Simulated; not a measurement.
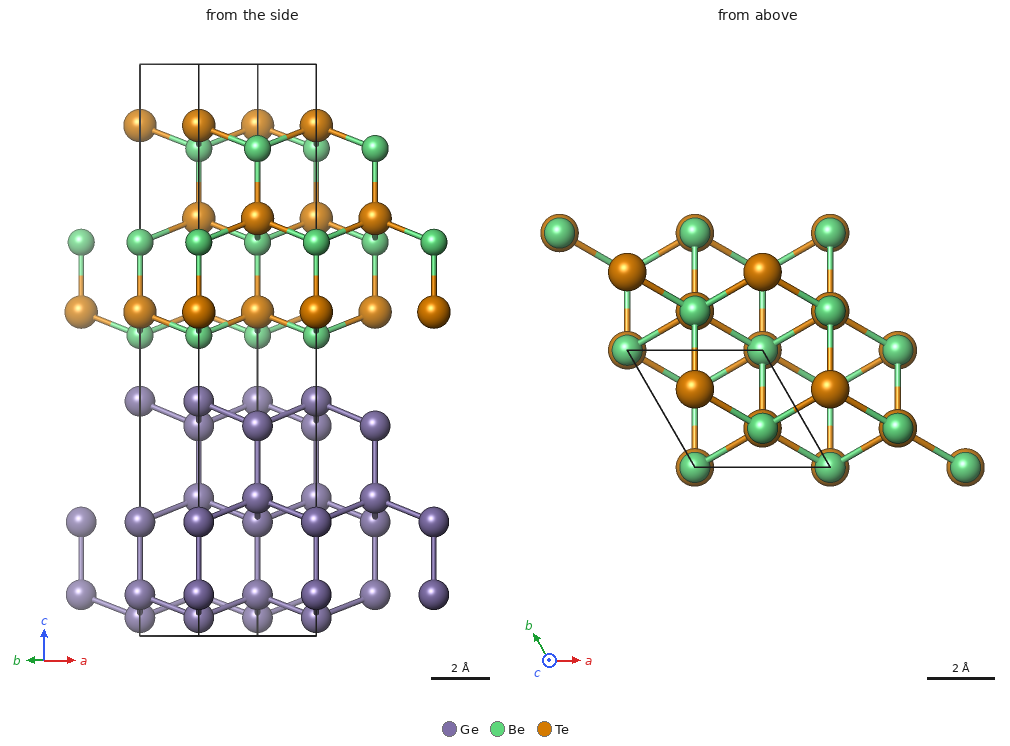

A ball-and-stick picture of a periodic stack of two materials, seen from the side and from above; the box is the simulation cell in a reduced setting, and 2×2 cells are drawn in the plane (a layer on the cell's face shows at both ends).

Give the two components and their Miller indices.

Answer. Ge (1 1 1) (Fd-3m, 6 atoms) and BeTe (1 1 1) (F-43m, 6 atoms).

Give the in-plane cell and the period of the stack.

Answer. The in-plane vectors are 4.07 and 4.07 Å long, those of Ge, to which BeTe is strained; the stack repeats after 19.8 Å.

The atoms and the stacking vector were relaxed with the program, DFT PBE, scalar-relativistic, plane waves, PAW, the in-plane cell held. The two parents, named as they started, are listed structures, not always the stable forms, and thin layers can change their stacking on relaxation.

Cost: the PBE cell relaxation behind this (12 atoms in its input) took 4.8 min of wall time on one thread of AMD EPYC 9R45 (Zen 5), with a peak memory of 1.2 GiB. The host was shared, and the program was a development build.
